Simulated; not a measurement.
**The vacancy V_O in ZnO (P6_3mc) at charge −1**

One charge state (−1) of a vacancy in ZnO (P6_3mc), run in a cell of 72 host atoms with 1 O taken out.

Program: an electronic-structure code. Level of theory: plane-wave PAW DFT, r2SCAN; relaxation and single points of a defect supercell at fixed charge in a uniform background. Results are calculated unless marked as measured.

### Step 1. Set-up

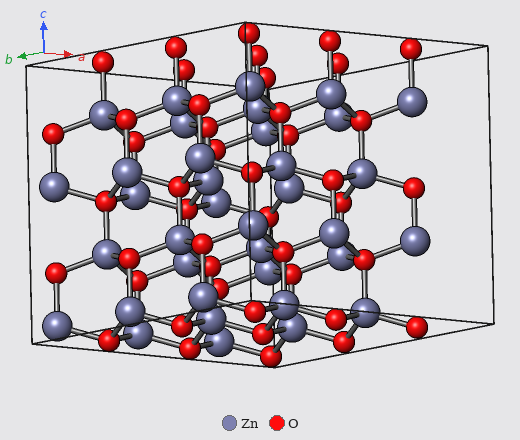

Start, viewed from a free direction; zinc blue, oxygen red. Some periodic images of atoms are drawn too.

The cell holds 71 atoms: 36 Zn and 35 O. Its edges and angles: a = 9.414 Å, b = 9.414 Å, c = 10.112 Å, α = 90.0°, β = 90.0°, γ = 120.0°. It derives from ZnO (space group P6_3mc). Nearest the centre at fractional (0.556, 0.444, 0.440): Zn30 at 1.91 Å, Zn61 at 1.91 Å, Zn37 at 1.91 Å, Zn33 at 1.92 Å, O28 at 3.11 Å, O59 at 3.11 Å, O35 at 3.11 Å, O63 at 3.11 Å. The cell carries charge −1.

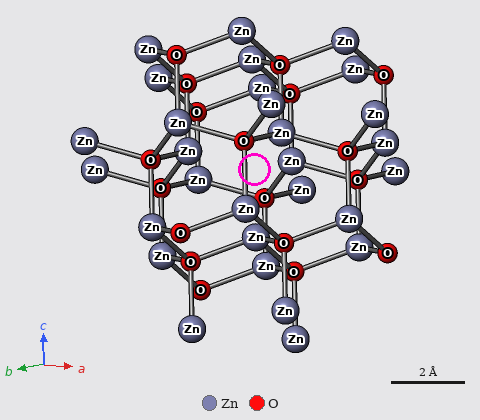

The atoms within 5 Å of the centre. A ring marks the centre wherever it is empty.

Coordinates:

```xyz
71
Lattice="9.4135 0.0000 0.0000 -4.7068 8.1524 0.0000 0.0000 0.0000 10.1117" Properties=species:S:1:pos:R:3 pbc="T T T"
Zn    1.5689    0.9058    2.5300
Zn    0.0000    1.8116    0.0021
O     1.5689    0.9058    4.4486
O     0.0000    1.8116    1.9207
Zn    1.5689    0.9058    7.5859
Zn    0.0000    1.8116    5.0580
O     1.5689    0.9058    9.5044
O     0.0000    1.8116    6.9765
Zn    0.0000    3.6233    2.5300
Zn   -1.5689    4.5291    0.0021
O     0.0000    3.6233    4.4486
O    -1.5689    4.5291    1.9207
Zn    0.0000    3.6233    7.5859
Zn   -1.5689    4.5291    5.0580
O     0.0000    3.6233    9.5044
O    -1.5689    4.5291    6.9765
Zn   -1.5689    6.3407    2.5300
Zn   -3.1378    7.2466    0.0021
O    -1.5689    6.3407    4.4486
O    -3.1378    7.2466    1.9207
Zn   -1.5689    6.3407    7.5859
Zn   -3.1378    7.2466    5.0580
O    -1.5689    6.3407    9.5044
O    -3.1378    7.2466    6.9765
Zn    4.7068    0.9058    2.5300
Zn    3.1378    1.8116    0.0021
O     4.7068    0.9058    4.4486
O     3.1378    1.8116    1.9207
Zn    4.7068    0.9058    7.5859
Zn    3.1378    1.8116    5.0580
O     4.7068    0.9058    9.5044
O     3.1378    1.8116    6.9765
Zn    3.1378    3.6233    2.5300
Zn    1.5689    4.5291    0.0021
O     1.5689    4.5291    1.9207
Zn    3.1378    3.6233    7.5859
Zn    1.5689    4.5291    5.0580
O     3.1378    3.6233    9.5044
O     1.5689    4.5291    6.9765
Zn    1.5689    6.3407    2.5300
Zn    0.0000    7.2466    0.0021
O     1.5689    6.3407    4.4486
O     0.0000    7.2466    1.9207
Zn    1.5689    6.3407    7.5859
Zn    0.0000    7.2466    5.0580
O     1.5689    6.3407    9.5044
O     0.0000    7.2466    6.9765
Zn    7.8446    0.9058    2.5300
Zn    6.2757    1.8116    0.0021
O     7.8446    0.9058    4.4486
O     6.2757    1.8116    1.9207
Zn    7.8446    0.9058    7.5859
Zn    6.2757    1.8116    5.0580
O     7.8446    0.9058    9.5044
O     6.2757    1.8116    6.9765
Zn    6.2757    3.6233    2.5300
Zn    4.7068    4.5291    0.0021
O     6.2757    3.6233    4.4486
O     4.7068    4.5291    1.9207
Zn    6.2757    3.6233    7.5859
Zn    4.7068    4.5291    5.0580
O     6.2757    3.6233    9.5044
O     4.7068    4.5291    6.9765
Zn    4.7068    6.3407    2.5300
Zn    3.1378    7.2466    0.0021
O     4.7068    6.3407    4.4486
O     3.1378    7.2466    1.9207
Zn    4.7068    6.3407    7.5859
Zn    3.1378    7.2466    5.0580
O     4.7068    6.3407    9.5044
O     3.1378    7.2466    6.9765
```

The host's dielectric constants go in as inputs: (5.30, 5.30, 5.34) for the electrons alone, (10.07, 10.07, 10.93) with the ions, from a response run on this crystal (DFPT, PBEsol) at that run's own cell.

The relaxed host is scaled by −3.0 % along all axes; the dielectric constants are those of the unstrained host.

The cell's shortest repeat is 9.4 Å.

Spin is on, and the cell's moment is fixed at 1 μB.

### Step 2. Relaxing the atoms, r2SCAN

Each atom starts 0.05 Å or so off its site in a random direction: a symmetric start keeps its symmetry, and would miss off-centre moves and Jahn–Teller distortions. Forces are taken at one point at (¼, ¼, ¼). The cell holds 1 electron more than the neutral one, with a uniform background that keeps it neutral on the whole. The electron count is odd, so at least one spin is unpaired; this run locks the moment at 1 μB.

qm1_M1.relax/input.yaml reads:

```yaml
crystal:
  lattice:
    - [3.13784863, 0.0, 0.0]
    - [-1.56892431, 2.71745663, 0.0]
    - [0.0, 0.0, 5.05584225]
  atoms:
    - { symbol: Zn, position: [0.66666667, 0.33333333, 0.50041752] }
    - { symbol: Zn, position: [0.33333333, 0.66666667, 0.00041752] }
    - { symbol: O, position: [0.66666667, 0.33333333, 0.87989248] }
    - { symbol: O, position: [0.33333333, 0.66666667, 0.37989248] }
  supercell: [3, 3, 2]
  defects: [{ vacancy: 34 }]
total_charge: -1
basis:
  ecutwfc: 500
  xc_grid: 2
hamiltonian:
  xc: r2scan
  pseudopotentials: { kind: paw, paw: { folder: soft_1 } }
kpoints:
  mp_grid: { grid: [1, 1, 1], shift: [0.25, 0.25, 0.25] }
magnetization:
  spin_polarized: true
  initial_magnetization: 1
  spin_locking: { lock_magnetization: hard }
scf:
  occupations: { method: fixed }
  max_iter: 100
output:
  forces: true
  charged_corrections: { epsilon: [5.3, 5.3, 5.34], static_epsilon: [10.07, 10.07, 10.93] }
relax:
  f_tol: 0.02
  max_steps: 80
  random_displacement: { amplitude: 0.05, seed: 487 }
checkpoint:
  write: "../qm1_M1.relax.run"
  compress: false
  write_wavefunctions: true
  write_every: 100000
```

Launch:

```console
$ dft run input.yaml --threads 4 --pin off --max-ram 15073MiB --backend cpu --events-out ev --progress --plain --runs-dir out
```

Numbers of over 12 decimals in the logs are rounded to 6 here.

Output:

```text
[... repeated set-up lines and file paths are left out, and long positions are rounded to six places ...]
Warning: This run holds its total moment fixed (magnetization.spin_locking.lock_magnetization: hard) and mixes its density by anderson or broyden (scf.mixing.algorithm, typed or taken by auto). [...]
Engine: dft, aarch64-unknown-linux-gnu
Pseudopotentials: kind: paw
Pseudopotential: Zn, paw, valence charge 12, recommended cutoff 500 eV (meta_gga), soft_1/Zn.paw
Pseudopotential: O, paw, valence charge 6, recommended cutoff 500 eV (meta_gga), soft_1/O.paw
Functional definition: r2SCAN
  parameter k0 = 0.174
  parameter k1 = 0.065
  parameter a1 = 4.9479
  exchange = r2scan_x(k0 = k0, k1 = k1, a1 = a1)
  correlation = r2scan_c
Crystal: 71 atoms, lattice volume = 775.998 Å³
Basis set: ecut = 500 eV, 19669 PW (Γ), exchange–correlation on 144×144×150 points (8 copies of the dense FFT grid, shifted against one another)
Bands: 393, of which v1, the nominal top of the filled ones, is band 322 counted from 1 (321 counted from 0)
Symmetry: 1 space group operations
k-points: 1
Non-local potential: Zn, projectors of the file, l = 0: 2, l = 1: 2, l = 2: 3, l = 3: 1
Non-local potential: O, projectors of the file, l = 0: 2, l = 1: 2, l = 2: 1
PAW form: soft (Blöchl's): semilocal exchange-correlation on the pseudo side does not see the compensation charge
PAW frozen core: Zn, regenerated for the run's functional (the file was generated under x = pbe(κ = 0.804, μ = 0.219515), c = pbe(β = 0.066725))
PAW frozen core: O, regenerated for the run's functional (the file was generated under x = pbe(κ = 0.804, μ = 0.219515), c = pbe(β = 0.066725))
PAW one-centre angular grid: Zn, 590 points (default); XC on 160 Gauss nodes
PAW one-centre angular grid: O, 302 points (default); XC on 160 Gauss nodes
Initial density: superposition of atomic densities (chi_scale 0.1, normalization cell, long waves kept (reshape's long-wave potential 0.39 eV rms))
Starting moments: Σ|m| = 1 μB on 71 of 71 sites
Initial wavefunctions: pseudopotential atomic-orbital guess
Functional: x = r2scan, c = r2scan; τ floored in thin density (d = 2e-4 eV/Å³)
SCF iter   1: F=—  HF=-139645.180637 eV  |F-HF|=—  |Δ(HF+E_count)|=         —  Δρ=6.10e-2 (↑5.85e-2 ↓6.10e-2)  dr2=6.09e1  dr2_τ=5.24e-1  dr2_m=1.91e-2  M=1.000 μB ∫|m|=1.002 μB  β_m=1.20  ethr=3.10e-3  ⟨swp⟩=5.0  Hψ=2882  notcnv=0  defer=138
preconditioner: auto → Resta (q_TF=auto, 2.644 Å⁻¹)  ε∞=5.9  [insulator: Δε(μ)=0.518 eV  Ē_g=15.345 eV  n_scr=236 (ndim 8)  ℏωp=33.8 eV  f_vac=0.000  ε∞_Penn≈5.9]
spin=Collinear: Resta preconditioning applied to the charge; magnetization (m = ρ↑ − ρ↓) channel mixes plain (no charge-response kernel on spin).
SCF iter   2: F=—  HF=-139633.549555 eV  |F-HF|=—  |Δ(HF+E_count)|=    1.16e1  Δρ=3.19e-2 (↑3.19e-2 ↓3.17e-2)  dr2=2.05e1  dr2_τ=7.64e-2  dr2_m=7.74e-4  M=1.000 μB ∫|m|=1.052 μB  β_m=1.20  ethr=3.10e-3  ⟨swp⟩=2.0  Hψ=1442  notcnv=0  defer=134  κ⁻¹=1.0e0(r=1)
SCF iter   3: F=—  HF=-139631.949003 eV  |F-HF|=—  |Δ(HF+E_count)|=    1.60e0  Δρ=8.99e-3 (↑8.83e-3 ↓8.99e-3)  dr2=2.71e0  dr2_τ=1.42e-2  dr2_m=1.82e-3  M=1.000 μB ∫|m|=1.088 μB  β_m=1.20  ethr=3.10e-3  ⟨swp⟩=2.5  Hψ=1174  notcnv=0  defer=138  κ⁻¹=2.1e-2(r=2)
SCF iter   4: F=—  HF=-139631.508237 eV  |F-HF|=—  |Δ(HF+E_count)|=   4.41e-1  Δρ=4.66e-3 (↑4.30e-3 ↓4.66e-3)  dr2=4.70e-1  dr2_τ=4.88e-3  dr2_m=2.35e-3  M=1.000 μB ∫|m|=1.066 μB  β_m=1.20  ethr=4.22e-4  ⟨swp⟩=2.0  Hψ=1321  notcnv=0  defer=139  κ⁻¹=8.4e-3(r=3)
SCF iter   5: F=—  HF=-139631.782922 eV  |F-HF|=—  |Δ(HF+E_count)|=   2.75e-1  Δρ=3.64e-3 (↑3.64e-3 ↓3.41e-3)  dr2=1.71e-1  dr2_τ=1.22e-3  dr2_m=2.80e-4  M=1.000 μB ∫|m|=1.065 μB  β_m=1.20  ethr=7.31e-5  ⟨swp⟩=2.5  Hψ=1336  notcnv=0  defer=139  κ⁻¹=1.1e-3(r=4)
SCF iter   6: F=—  HF=-139631.851484 eV  |F-HF|=—  |Δ(HF+E_count)|=   6.86e-2  Δρ=1.40e-3 (↑1.00e-3 ↓1.40e-3)  dr2=2.64e-2  dr2_τ=1.66e-4  dr2_m=5.74e-4  M=1.000 μB ∫|m|=1.066 μB  β_m=1.20  ethr=2.66e-5  ⟨swp⟩=4.0  Hψ=1305  notcnv=0  defer=139  κ⁻¹=3.6e-4(r=5)
SCF iter   7: F=—  HF=-139631.833492 eV  |F-HF|=—  |Δ(HF+E_count)|=   1.80e-2  Δρ=5.95e-4 (↑5.95e-4 ↓5.71e-4)  dr2=6.65e-3  dr2_τ=5.24e-5  dr2_m=1.33e-5  M=1.000 μB ∫|m|=1.065 μB  β_m=1.20  ethr=4.11e-6  ⟨swp⟩=2.0  Hψ=661  notcnv=0  defer=139  κ⁻¹=3.8e-5(r=6)
SCF iter   8: F=—  HF=-139631.830291 eV  |F-HF|=—  |Δ(HF+E_count)|=   3.20e-3  Δρ=3.49e-4 (↑3.49e-4 ↓3.43e-4)  dr2=1.12e-3  dr2_τ=1.06e-5  dr2_m=4.11e-6  M=1.000 μB ∫|m|=1.064 μB  β_m=1.20  ethr=1.03e-6  ⟨swp⟩=2.0  Hψ=1363  notcnv=0  defer=139  κ⁻¹=7.2e-6(r=7)
SCF iter   9: F=—  HF=-139631.836703 eV  |F-HF|=—  |Δ(HF+E_count)|=   6.41e-3  Δρ=3.29e-4 (↑3.29e-4 ↓3.13e-4)  dr2=1.31e-3  dr2_τ=4.04e-6  dr2_m=1.21e-6  M=1.000 μB ∫|m|=1.063 μB  β_m=1.20  ethr=1.74e-7  ⟨swp⟩=2.0  Hψ=1404  notcnv=0  defer=139  κ⁻¹=2.4e-6(r=8)
SCF iter  10: F=—  HF=-139631.836928 eV  |F-HF|=—  |Δ(HF+E_count)|=   2.25e-4  Δρ=1.40e-4 (↑1.35e-4 ↓1.40e-4)  dr2=3.43e-4  dr2_τ=9.57e-7  dr2_m=1.49e-7  M=1.000 μB ∫|m|=1.064 μB  β_m=1.20  ethr=1.74e-7  ⟨swp⟩=2.0  Hψ=1227  notcnv=0  defer=139  κ⁻¹=7.8e-7(r=8)
SCF iter  11: F=—  HF=-139631.836686 eV  |F-HF|=—  |Δ(HF+E_count)|=   2.42e-4  Δρ=7.50e-5 (↑7.50e-5 ↓6.93e-5)  dr2=1.16e-4  dr2_τ=4.12e-7  dr2_m=1.09e-7  M=1.000 μB ∫|m|=1.064 μB  β_m=1.20  ethr=5.34e-8  ⟨swp⟩=2.0  Hψ=656  notcnv=0  defer=139  κ⁻¹=3.7e-6(r=8)
SCF iter  12: F=—  HF=-139631.836566 eV  |F-HF|=—  |Δ(HF+E_count)|=   1.21e-4  Δρ=1.47e-5 (↑1.47e-5 ↓1.29e-5)  dr2=3.61e-6  dr2_τ=6.63e-8  dr2_m=9.36e-8  M=1.000 μB ∫|m|=1.063 μB  β_m=1.20  ethr=1.81e-8  ⟨swp⟩=2.0  Hψ=1227  notcnv=0  defer=139  κ⁻¹=3.3e-6(r=8)
SCF iter  13: F=-139631.836568 eV  HF=-139631.836566 eV  |F-HF|=1.40e-6  |Δ(HF+E_count)|=   8.09e-7  Δρ=9.03e-6 (↑8.45e-6 ↓9.03e-6)  dr2=9.59e-7  dr2_τ=1.42e-8  dr2_m=4.36e-9  M=1.000 μB ∫|m|=1.064 μB  ethr=5.61e-10  ⟨swp⟩=3.0  Hψ=1922  notcnv=0
SCF 1 converged in 13 iterations: F = -139631.836568 eV  dr2 = 9.59e-7
  greatest PAW one-centre occupation: 0.987 electrons in one spin orbital (limit 2), on the Zn atom at site 36 (counted from 0), in its partial waves of l = 2
relax step   1: F+E_penalty+E_count = -139631.83656780 eV  Δ(F+E_penalty+E_count) = +0.000e0 eV  max|allowed force component| = 2.231e0 eV/Å  Δτ_max = 0.0000 Å  (13 SCF iters, dr2 threshold 1.00e-5 eV, accepted)
[... the SCF cycles and remarks between the steps are left out from here to the last step ...]
relax step   2: F+E_penalty+E_count = -139633.62084067 eV  Δ(F+E_penalty+E_count) = -1.784e0 eV  max|allowed force component| = 1.246e0 eV/Å  Δτ_max = 0.1980 Å  (8 SCF iters, dr2 threshold 1.00e-4 eV, accepted)
[...]
relax step   6: F+E_penalty+E_count = -139634.54662808 eV  Δ(F+E_penalty+E_count) = -1.199e-2 eV  max|allowed force component| = 6.136e-2 eV/Å  Δτ_max = 0.0343 Å  (9 SCF iters, dr2 threshold 9.11e-7 eV, accepted)
relax step   7: F+E_penalty+E_count = -139634.54898120 eV  Δ(F+E_penalty+E_count) = -2.353e-3 eV  max|allowed force component| = 1.690e-2 eV/Å  Δτ_max = 0.0129 Å  (7 SCF iters, dr2 threshold 1.52e-6 eV, accepted)
iter 1 solved again at ethr=4.42e-11 eV; its pass at ethr=3.10e-3 eV (dr2=2.84e-7 eV) is discarded
SCF iter   1: F=—  HF=-139634.548981 eV  |F-HF|=—  |Δ(HF+E_count)|=         —  Δρ=3.27e-6 (↑3.27e-6 ↓3.06e-6)  dr2=2.83e-7  dr2_τ=2.43e-9  dr2_m=9.62e-9  M=1.000 μB ∫|m|=1.066 μB  β_m=1.20  ethr=4.42e-11  ⟨swp⟩=1.0  Hψ=1998  notcnv=0  defer=132
SCF iter   2: F=—  HF=-139634.548981 eV  |F-HF|=—  |Δ(HF+E_count)|=   7.35e-8  Δρ=2.14e-6 (↑2.14e-6 ↓2.11e-6)  dr2=1.67e-7  dr2_τ=7.96e-10  dr2_m=4.35e-10  M=1.000 μB ∫|m|=1.066 μB  β_m=1.20  ethr=4.41e-11  ⟨swp⟩=1.5  Hψ=941  notcnv=0  defer=132  κ⁻¹=1.0e0(r=1)
SCF iter   3: F=—  HF=-139634.548981 eV  |F-HF|=—  |Δ(HF+E_count)|=   7.44e-8  Δρ=1.28e-6 (↑1.19e-6 ↓1.28e-6)  dr2=6.33e-8  dr2_τ=2.71e-10  dr2_m=9.54e-10  M=1.000 μB ∫|m|=1.066 μB  β_m=1.20  ethr=1.56e-11  ⟨swp⟩=3.0  Hψ=2010  notcnv=0  κ⁻¹=2.9e-1(r=2)
SCF iter   4: F=-139634.548981 eV  HF=-139634.548981 eV  |F-HF|=4.71e-9  |Δ(HF+E_count)|=   2.38e-8  Δρ=6.32e-7 (↑6.32e-7 ↓5.58e-7)  dr2=1.53e-8  dr2_τ=7.31e-11  dr2_m=1.32e-10  M=1.000 μB ∫|m|=1.066 μB  ethr=9.85e-12  ⟨swp⟩=3.0  Hψ=2010  notcnv=0
SCF 8 converged in 4 iterations: F = -139634.548981 eV  dr2 = 1.53e-8
relax step   8: F+E_penalty+E_count = -139634.54898129 eV  Δ(F+E_penalty+E_count) = -8.845e-8 eV  max|allowed force component| = 1.667e-2 eV/Å  Δτ_max = 0.0000 Å  (4 SCF iters, accepted)
NSCF: frozen V_eff on 1 k-points
the band table was solved once a step of the walk had ended and its energy, with any forces and stress, was formed, with the checks that follow a solve (3007 applications of the Hamiltonian). They found nothing against the state; [...]
iter 1 solved again at ethr=2.39e-12 eV; its pass at ethr=3.10e-3 eV (dr2=1.54e-8 eV) is discarded
SCF iter   1: F=—  HF=-139634.548981 eV  |F-HF|=—  |Δ(HF+E_count)|=         —  Δρ=6.32e-7 (↑6.32e-7 ↓5.58e-7)  dr2=1.54e-8  dr2_τ=7.31e-11  dr2_m=1.32e-10  M=1.000 μB ∫|m|=1.066 μB  β_m=1.20  ethr=2.39e-12  ⟨swp⟩=2.5  Hψ=2799  notcnv=0
SCF iter   2: F=-139634.548981 eV  HF=-139634.548981 eV  |F-HF|=2.10e-9  |Δ(HF+E_count)|=  3.20e-10  Δρ=4.33e-7 (↑4.21e-7 ↓4.33e-7)  dr2=9.48e-9  dr2_τ=3.26e-11  dr2_m=6.07e-12  M=1.000 μB ∫|m|=1.066 μB  ethr=2.39e-12  ⟨swp⟩=2.0  Hψ=1401  notcnv=0
SCF 9 converged in 2 iterations: F = -139634.548981 eV  dr2 = 9.48e-9
NSCF: frozen V_eff on 1 k-points
the band table was solved once a step of the walk had ended and its energy, with any forces and stress, was formed, with the checks that follow a solve (2212 applications of the Hamiltonian). They found nothing against the state; [...]
SCF converged after 2 iterations
Stability not checked: this state was not tested for a lower state beside it, because the mixer in use, unlike msr1, does not test its closes by its own steps (another_mixer; see scf.mixing.algorithm and scf.lower_state_search)
Magnetization: 1.0000 μB (322.0000 up, 321.0000 down)
Absolute magnetization: 1.0815 μB (∫|ρ↑−ρ↓|, with the PAW one-centre terms)
Spin contamination: 0.0005 ħ² per cell (⟨S²⟩ above its minimum at these occupations)
Per-site moments (μB) at R_I (Å): [(0.00185002, 0.792047215605), (0.00153419, 0.790927), (0.00963904, 0.793182), [... 68 left out ...]
Free energy (F): -139634.548981 eV
Harris-Foulkes:  -139634.548981 eV  (|F-HF|=2.10e-9)
Internal energy: -139634.548981 eV  (E = F + TS)
E sigma→0 (E₀):  -139634.548981 eV
Fermi energy:    10.902448 (↑ 10.902448, ↓ 8.036084) eV
--- Per-component energies (eV) ---
  E_band       = 1503.834432
  E_kinetic    = 11286.180753
  E_local      = -77233.835710  (includes V_loc(G=0)·N_el)
  E_nonlocal   = 31766.634247
  E_hartree    = 29119.394348
  E_xc         = -5016.581062
  E_vxc        = -5442.792093  (∫ρ·V_xc dr)
  E_paw        = -74848.714736  (= ΣΔE_a)
  E_vpaw       = -17429.641713  (= ΣTr[D̂ρ^β])
  E_aug_tail   = 0.011019  (compensation charges beyond the density's cutoff)
  E_vtau       = 318.489850  (kinetic-family band-sum trace: ∫τ·v_τ [+ j·A + Jᵃ·Aᵃ] dr)
  E_ewald      = -54699.945694
  E_core_change = -7.692147  (= ΣΔE_core)
  E_smearing   = -0.000000  (= −TS)
  E_closure    = -0.000000  (closes the sum)
  E_deformation_potential = -15.353615  (in the stress; not in F)
  Σ components = -139634.548981   (vs F -139634.548981, Δ=0.00e0)
--- Forces (eV/Å), atoms counted from 1 ---
  atom   1  Zn     0.00544178    -0.00499151     0.00695862
  atom   2  Zn    -0.00071819     0.00170968     0.00422562
  [... 25 atoms left out ...]
  atom  28  O     -0.00364677    -0.00336695     0.00378170
  [... 1 atom left out ...]
  atom  30  Zn    -0.00634908    -0.00106254     0.00306493
  [... 1 atom left out ...]
  atom  32  O      0.01231041    -0.00421788    -0.00672086
  atom  33  Zn     0.00411104    -0.00195731    -0.00400057
  [... 1 atom left out ...]
  atom  35  O      0.00014610    -0.00560138     0.00332179
  [... 1 atom left out ...]
  atom  37  Zn     0.00017555    -0.00944803     0.01318501
  [... 1 atom left out ...]
  atom  39  O      0.00321114     0.00195231     0.00013054
  [... 19 atoms left out ...]
  atom  59  O      0.00518805    -0.00416356     0.00239589
  [... 1 atom left out ...]
  atom  61  Zn     0.00338441    -0.00053070    -0.00328562
  [... 1 atom left out ...]
  atom  63  O     -0.00036153    -0.00434712    -0.00606650
  [... 8 atoms left out ...]
  max |Σ_I F_I| component: 2.95e-3 eV/Å
--- Charged-cell corrections in eV (Makov–Payne, q = -1.000 e, ε = [10.070, 10.070, 10.930]) ---
  F (periodic)     = -139634.548981  (uncorrected; the corrections below are reported, never added to it)
  E_corr1          = +0.215785  (monopole, q²α_M/2ε̄L, of the cell on which ε is isotropic)
  F Makov-Payne    = -139634.333196  (F + E_corr1; no measured alignment; for a localised charge, not one spread in a band: unchecked)
  no potential alignment in this run, which stands beside a crystal: run the host's input off dft write-host-input, and read the two finished runs by dft place-levels (neither reads a slab, a wire or a sheet, whose cell leaves a vacuum)
--- Band table (eV) ---
  k-point 0 ↑: bands = ["-11.4370", "-11.2942", "-11.2777", "-11.2223", [... 385 left out ...] "19.3259", "19.4394", "19.4882", "19.5478"]
  k-point 0 ↓: bands = ["-11.4159", "-11.2736", "-11.2561", "-11.2012", [... 385 left out ...] "19.3613", "19.4696", "19.5164", "19.5784"]
--- Relaxed structure (8 steps of the walk, 8 accepted, 0 SCFs on fresh bases) ---
  F+E_penalty+E_count = -139634.54898129 eV   max|allowed force component| = 1.667e-2 eV/Å
  atoms:
    - { symbol: Zn, position: [0.223381, 0.111346, 0.252676] }
    - { symbol: Zn, position: [0.114021, 0.223660, -0.001929] }
    [... 25 atoms left out ...]
    - { symbol: O, position: [0.449860, 0.232079, 0.196796] }
    [... 1 atom left out ...]
    - { symbol: Zn, position: [0.461803, 0.258543, 0.488471] }
    [... 1 atom left out ...]
    - { symbol: O, position: [0.448502, 0.228883, 0.679421] }
    - { symbol: Zn, position: [0.554235, 0.444263, 0.285144] }
    [... 1 atom left out ...]
    - { symbol: O, position: [0.449728, 0.552507, 0.197375] }
    [... 1 atom left out ...]
    - { symbol: Zn, position: [0.463969, 0.539528, 0.490162] }
    [... 1 atom left out ...]
    - { symbol: O, position: [0.447976, 0.554310, 0.680975] }
    [... 19 atoms left out ...]
    - { symbol: O, position: [0.767452, 0.551369, 0.198019] }
    [... 1 atom left out ...]
    - { symbol: Zn, position: [0.743433, 0.540685, 0.490455] }
    [... 1 atom left out ...]
    - { symbol: O, position: [0.773959, 0.553737, 0.681163] }
    [... 8 atoms left out ...]
```

Wall time 7.9 min (4 threads of Arm Neoverse V2, shared host); peak memory 4.6 GiB; 31 min of CPU time.

(Part 1 of 2 ends here.)

[Logs are printed without paths, hosts, clocks, repeated set-up lines and the standing remarks that a program may print on its own settings, such as how far it seeks lower states.]

[Hosts, paths, dates, database ids (printed as entryN), source tags and the programs' standing remarks are cut or masked in the printed files.]

[A defect's name tells the site on which it was built; relaxed atoms can leave that site.]

[For some hosts the program warned that the k-mesh of the response run may be too coarse for force constants and the static dielectric constant; such warnings are not shown here.]
